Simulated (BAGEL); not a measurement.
# NF3 (nitrogen trifluoride) at HF/cc-pVTZ (density fitting with cc-pvqz-jkfit)

What is the vertical ionisation energy of NF3 (nitrogen trifluoride) at HF/cc-pVTZ (density fitting with cc-pvqz-jkfit)? 

The calculation is run with BAGEL 1.2.2.

2 further runs of the same task are left out: 2 set aside as unsound or not needed.

**What was measured.**

NIST CCCBDB quotes, for the gas: dipole moment 0.23 D.

The results are compared with them further down.

**1. The molecule**

NF3: 4 atoms, total charge 0, spin state singlet. SMILES: `FN(F)F`. Geometry: relaxed at PBE0-D4/def2-TZVP.

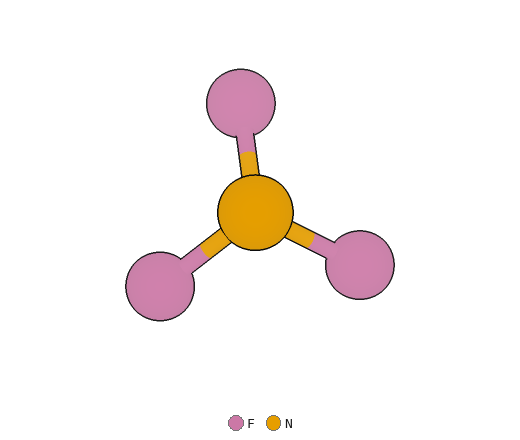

Viewed from a chosen angle; fluorine pink, nitrogen amber.

**2. The energy at HF/cc-pVTZ (density fitting with cc-pvqz-jkfit)**

Contents of calc.json:

```json
{ "bagel": [

{
  "title": "molecule",
  "basis": "cc-pvtz.json",
  "df_basis": "cc-pvqz-jkfit",
  "angstrom": true,
  "geometry": [
    { "atom": "F", "xyz": [       0.614010,       0.000340,       1.066930 ] },
    { "atom": "N", "xyz": [       0.353420,      -0.074150,      -0.266250 ] },
    { "atom": "F", "xyz": [      -0.636280,      -1.006490,      -0.312240 ] },
    { "atom": "F", "xyz": [      -0.331150,       1.080310,      -0.488440 ] }
  ]
},

{ "title": "hf" },

{ "title": "print", "file": "orbitals.molden", "orbitals": true }

]}
```

The basis set cc-pVTZ is read from a file made from the Basis Set Exchange's data (not shown).

Started as:

```sh
$ BAGEL_NUM_THREADS=1 BAGEL calc.json > calc.out
```

Output:

```text
* using 1 threads per process

  ===============================================================
  ===============================================================

  *** Geometry ***

  { "atom" : "F", "xyz" : [      1.160311,      0.000643,      2.016205 ] },
  { "atom" : "N", "xyz" : [      0.667867,     -0.140123,     -0.503140 ] },
  { "atom" : "F", "xyz" : [     -1.202395,     -1.901990,     -0.590048 ] },
  { "atom" : "F", "xyz" : [     -0.625783,      2.041490,     -0.923018 ] },

  Number of auxiliary basis functions:      424

  Since a DF basis is specified, we compute 2- and 3-index integrals:
    o Being stored without compression. Storage requirement is 0.049 GB

  Number of basis functions:      120
  Number of electrons      :       34

    * METHOD: MOLECULE                             0.22

  *** RHF ***

  === Nuclear Repulsion ===
   134.2760595804

      * DIIS with orbital gradients will be used.

  === RHF iteration (cc-pvtz.json) ===
      0       -352.25352276          0.02633613           0.07
      1       -352.40662303          0.02386991           0.07
      2       -352.67068240          0.00192112           0.07
      3       -352.67718620          0.00071378           0.07
      4       -352.67807994          0.00028352           0.07
      5       -352.67827358          0.00005225           0.07
      6       -352.67827931          0.00001334           0.07
      7       -352.67827973          0.00000545           0.06
      8       -352.67827979          0.00000172           0.06
      9       -352.67827980          0.00000043           0.06
     10       -352.67827980          0.00000019           0.07
     11       -352.67827980          0.00000004           0.07
     12       -352.67827980          0.00000002           0.07
     13       -352.67827980          0.00000000           0.06
    * SCF iteration converged.

    * Permanent dipole moment:
           (   -0.107635,     0.022535,     0.081075) a.u.

    * METHOD: HF                                   1.05

    * METHOD: PRINT                                0.03

  ===============================================================
```

Wall time 1.4 s (1 thread of Arm Neoverse V1, shared host).

**3. The doublet cation, same level**

Contents of input.json:

```json
{ "bagel": [

{
  "title": "molecule",
  "basis": "cc-pvtz.json",
  "df_basis": "cc-pvqz-jkfit",
  "angstrom": true,
  "geometry": [
    { "atom": "F", "xyz": [       0.614010,       0.000340,       1.066930 ] },
    { "atom": "N", "xyz": [       0.353420,      -0.074150,      -0.266250 ] },
    { "atom": "F", "xyz": [      -0.636280,      -1.006490,      -0.312240 ] },
    { "atom": "F", "xyz": [      -0.331150,       1.080310,      -0.488440 ] }
  ]
},

{ "title": "uhf", "charge": 1, "nopen": 1 },

{ "title": "print", "file": "orbitals.molden", "orbitals": true }

]}
```

The basis set cc-pVTZ is read from a file made from the Basis Set Exchange's data (not shown).

Started as:

```sh
$ BAGEL_NUM_THREADS=1 BAGEL input.json > input.out
```

Output:

```text
* using 1 threads per process

  ===============================================================
  ===============================================================

  *** Geometry ***

  { "atom" : "F", "xyz" : [      1.160311,      0.000643,      2.016205 ] },
  { "atom" : "N", "xyz" : [      0.667867,     -0.140123,     -0.503140 ] },
  { "atom" : "F", "xyz" : [     -1.202395,     -1.901990,     -0.590048 ] },
  { "atom" : "F", "xyz" : [     -0.625783,      2.041490,     -0.923018 ] },

  Number of auxiliary basis functions:      424

  Since a DF basis is specified, we compute 2- and 3-index integrals:
    o Being stored without compression. Storage requirement is 0.049 GB

  Number of basis functions:      120
  Number of electrons      :       34

    * METHOD: MOLECULE                             0.22

  *** Open-shell HF ***

  === Nuclear Repulsion ===
   134.2760595804

      * DIIS with orbital gradients will be used.

  === UHF iteration (cc-pvtz.json) ===
      0       -351.61923387          0.06534328           0.13
      1       -351.63918853          0.07023207           0.13
      2       -351.79790654          0.05890216           0.13
      3       -352.19289203          0.00310726           0.13
      4       -352.19753784          0.00121379           0.13
      5       -352.19860603          0.00059450           0.13
      6       -352.19896249          0.00018927           0.13
      7       -352.19900126          0.00007033           0.13
      8       -352.19901285          0.00003710           0.13
      9       -352.19901985          0.00002206           0.13
     10       -352.19902411          0.00001457           0.13
     11       -352.19902685          0.00000829           0.13
     12       -352.19902772          0.00000447           0.13
     13       -352.19902805          0.00000218           0.13
     14       -352.19902810          0.00000092           0.13
     15       -352.19902811          0.00000042           0.13
     16       -352.19902812          0.00000026           0.13
     17       -352.19902812          0.00000011           0.13
     18       -352.19902812          0.00000007           0.13
     19       -352.19902812          0.00000003           0.13
     20       -352.19902812          0.00000002           0.13
     21       -352.19902812          0.00000001           0.13
     22       -352.19902812          0.00000001           0.13
    * SCF iteration converged.

    * S^2 (UHF) is 0.7823

    * Permanent dipole moment:
           (   -0.476280,     0.099925,     0.358800) a.u.

    * METHOD: UHF                                  3.12

    * METHOD: PRINT                                0.03

  ===============================================================
```

Wall time 3.6 s (1 thread of Arm Neoverse V1, shared host).

**4. What came out**

Level: HF/cc-pVTZ (density fitting with cc-pvqz-jkfit).

| quantity | value |
| --- | --- |
| singlet NF3: total energy | -352.67828 Eh |
| singlet NF3: dipole moment | 0.35 D |
| singlet NF3: HOMO energy | -15.09 eV |
| singlet NF3: LUMO energy | 6.67 eV |
| singlet NF3: HOMO–LUMO gap | 21.75 eV |
| doublet cation: total energy | -352.19903 Eh |
| doublet cation: ⟨S²⟩ | 0.782 |
| vertical ionisation energy (to the doublet cation) | 13.041 eV |

In words: The vertical ionisation energy comes to 13.04 eV (1258 kJ/mol). The negative HOMO energy of the first species, 15.09 eV, lies 2.04 eV above that difference. At HF/cc-pVTZ: The measured dipole moment is 0.23 D (NIST CCCBDB); the computed value is 0.12 D (51 %) too high.
